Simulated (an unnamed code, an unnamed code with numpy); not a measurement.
# Te2Mo: Seebeck coefficient, 300 K against p-type doping, fitted and tested on a withheld row

System: Te2Mo, 2 Te and 1 Mo in the cell, space group P-6m2. Cell as run: a = 3.467, b = 3.467, c = 17.521 Å, angles 90.0, 90.0, 120.0°, 3 atoms. From the study “Te2Mo: band edges, effective masses and transport”.

Method: DFT LDA, scalar-relativistic, plane waves, PAW; PAW set soft_1 (unnamed code). Settings shared by all rows: cutoff 420 eV. Semilocal functionals usually give gaps that are too small, and light masses that are too light along with them. Spin–orbit coupling is left out, which can shift and split bands of the heavier elements. If the crystal is layered, the relaxed spacing and all that follows from it lack the dispersion forces that bind the layers.

Boltzmann transport in rigid bands with a constant relaxation time, without phonon drag. Mean of the diagonal.

The table, with one value held back:

| p-type doping (cm⁻³) | Seebeck coefficient, 300 K (μV/K) |
| --- | --- |
| 1.000e17 | 720.9 |
| 1.000e18 | 522.5 |
| 3.000e18 | ? |
| 1.000e19 | 324.3 |
| 3.000e19 | 230.7 |
| 1.000e20 | 137.6 |
| 3.000e20 | 127.1 |
| 1.000e21 | 77.7 |

What Seebeck coefficient, 300 K should the row at p-type doping = 3.000e18 cm⁻³ hold? Fit a suitable law to the other rows.

**Law.** For a non-degenerate semiconductor the Seebeck coefficient moves by (k/e) ln 10 = 198 μV/K for each decade of carriers, a straight line in log10 n. Only rows with |S| over 200 μV/K (a picked bound, near the onset of degeneracy) and past any maximum of |S| are used. In symbols, S = c0 + c1 log10 n, with Seebeck coefficient, 300 K in μV/K.

**Fit.** Least squares on 4 rows: the means are 18.3693 for log10 n and 449.6 for the value; the sums about the means are Sxx = 3.63615 and Sxy = -719.915. So c1 = Sxy/Sxx = -197.989 and c0 = 449.6 − c1 × 18.3693 = 4086.5.

| p-type doping (cm⁻³) | log10 n | computed | fit | computed − fit |
| --- | --- | --- | --- | --- |
| 1.000e17 | 17 | 720.9 | 720.69 | 0.21 |
| 1.000e18 | 18 | 522.5 | 522.70 | -0.20 |
| 1.000e19 | 19 | 324.3 | 324.71 | -0.41 |
| 3.000e19 | 19.477 | 230.7 | 230.27 | 0.43 |

The slope is -198 μV/K a decade, 100 % of the non-degenerate 198.

**Prediction.** At p-type doping = 3.000e18 cm⁻³, log10 n = 18.477, so the law predicts 428.26 μV/K. The computed value is 427.9 μV/K, 0.36 below the prediction (0.1 % of it). The row lies between fitted rows, so this is an interpolation. The miss is about equal to the rms residual of the fit, 0.33.

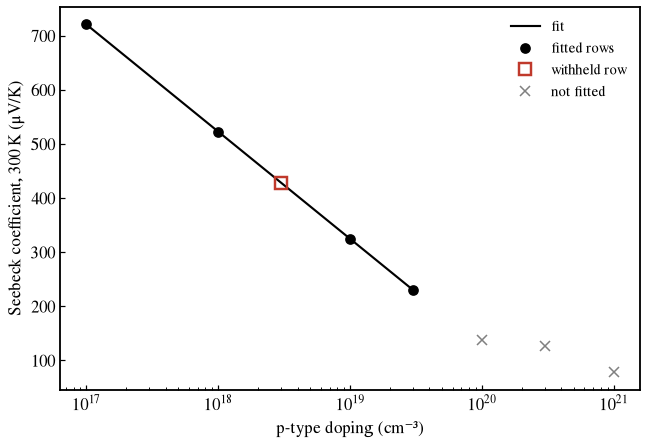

The rows, the fitted law and the withheld row.

Measured cost of this study's runs, whether or not they are used above (unnamed code, LDA, Te2Mo, 3 atoms, cutoff 420 eV), all on 4 threads of Arm Neoverse V1, shared host:

| run | k-mesh | dense mesh | runs | wall time |
| --- | --- | --- | --- | --- |
| SCF | 6×6×1 | – | 1 | 1 s |
| cell relaxation | 9×9×2 | – | 2 | 14 to 20 s each |
| SCF, dense-mesh levels and bands, from a saved state | 9×9×2 | 18×18×4 | 1 | 22 s |
| SCF and states at listed k-points, from a saved state | 9×9×2 | – | 3 | 5.8 to 44 s each |

Each time is that of one step. Some steps read the files of earlier runs, which need not all be listed here.

[Hosts, paths, dates, database ids (printed as entryN), source tags and the programs' standing remarks are cut or masked in the printed files.]
